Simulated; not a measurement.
System: MnCoSb, space group P4/nmm.

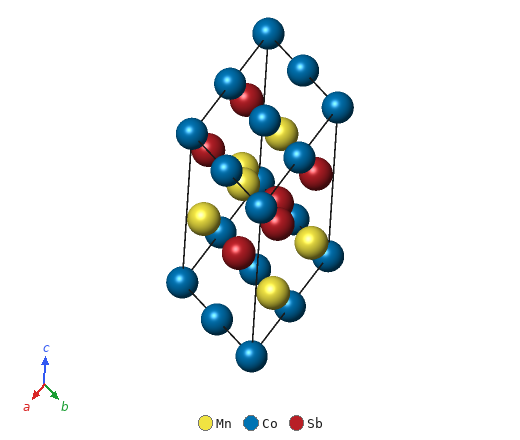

The structure (manganese yellow, cobalt blue, antimony red). Some periodic images of atoms are drawn too.

The structure is tetragonal, space group P4/nmm (No. 129). The conventional cell has a = 4.046 Å, b = 4.046 Å, c = 6.012 Å, α = 90.00°, β = 90.00°, γ = 90.00°. Nearest to Mn lie 4 Co at 2.55 Å and 5 Sb at 2.79 to 2.86 Å. Nearest to Co lie 4 Mn at 2.55 Å and 4 Sb at 2.62 Å. Nearest to Sb lie 4 Co at 2.62 Å and 5 Mn at 2.79 to 2.86 Å. Farther neighbours are not listed.

```
Mn Co Sb
1.0
     8.09101    0.00000    0.00000
     4.04551    4.04551    0.00000
     0.00000    0.00000    6.01249
Mn Co Sb
4 4 4
Direct
  0.25000 0.00000 0.25824
  0.75000 0.00000 0.25824
  0.75000 0.50000 0.74176
  0.25000 0.50000 0.74176
  0.00000 0.50000 0.00000
  0.50000 0.50000 0.00000
  0.00000 0.00000 0.00000
  0.50000 0.00000 0.00000
  0.25000 0.00000 0.72228
  0.75000 0.00000 0.72228
  0.75000 0.50000 0.27771
  0.25000 0.50000 0.27771
```

Method: PBEsol; plane-wave spin-polarised DFT, collinear, default PAW files, self-consistent single point. Run with cutoff 420 eV, 6×12×8 k-mesh, Fermi-Dirac occupations, smearing width 0.1 eV, initial order antiferro q=(1/2,1/2,0) +-+-+-+-, supercell matrix ([2, 0, 0], [1, 1, 0], [0, 0, 1]), start orbitals atoms, PAW set soft 2, starting moments 3.5 -3.5 3.5 -3.5 2 -2 2 -2 0 0 0 0 μB. Functional: PBEsol. The cell is a computed entry of a database, at its computed volume; whether it is the phase that this substance takes at low temperature was not checked, so the results belong to this structure alone.

In doubt: warnings of the run leave room for a lower electronic state, so energies may not be the lowest and differences between runs may mislead.

Question: Predict the site moment.

Opposed moments of equal size cancel, so the cell has no net moment. Symmetry leaves 3 kinds of site among the 12 atoms, and equivalent atoms carry values of equal size. Of the site moment by atom, the largest in size is 3.44 μB, on Mn1.

Site moment by atom:

```tsv
atom	site moment (μB)
Mn1	3.44
Mn2	-3.44
Mn3	3.44
Mn4	-3.44
Co5	0.35
Co6	-0.35
Co7	0.35
Co8	-0.35
Sb9	0.00
Sb10	0.00
Sb11	0.00
Sb12	0.00
```

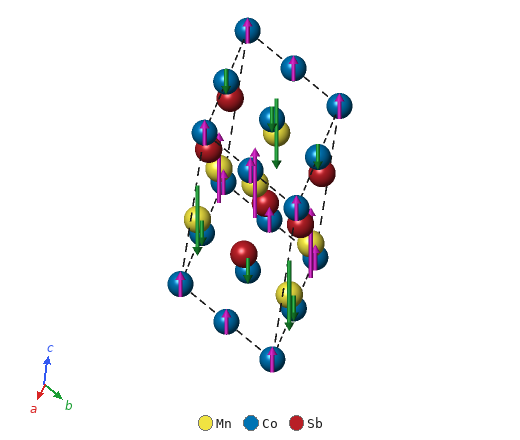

Site moment as arrows, the longest 3.44 μB. Up and down stand for the sign. Arrows give size and sign along the axis of quantisation, drawn up and down the page. Each arrow also spans its atom, so small moments look longer than they are. The two directions have two colours.

Cost of the run (SCF, PBEsol, spin-polarised, MnCoSb, 12 atoms, k-mesh 6×12×8, cutoff 420 eV): 6.2 min of wall time on 4 threads of Arm Neoverse V1, shared host.

[Logs and program files are shortened in this print: banners, set-up blocks, solver, clock and traceback lines can be left out without a mark of their own.]

[Logs are printed without paths, hosts, clocks, repeated set-up lines and the standing remarks that a program may print on its own settings, such as how far it seeks lower states.]

[Hosts, paths, dates, database ids (printed as entryN), source tags and the programs' standing remarks are cut or masked in the printed files.]

[Where a cell is said to come from a database of computed structures, the database is the Materials Project.]
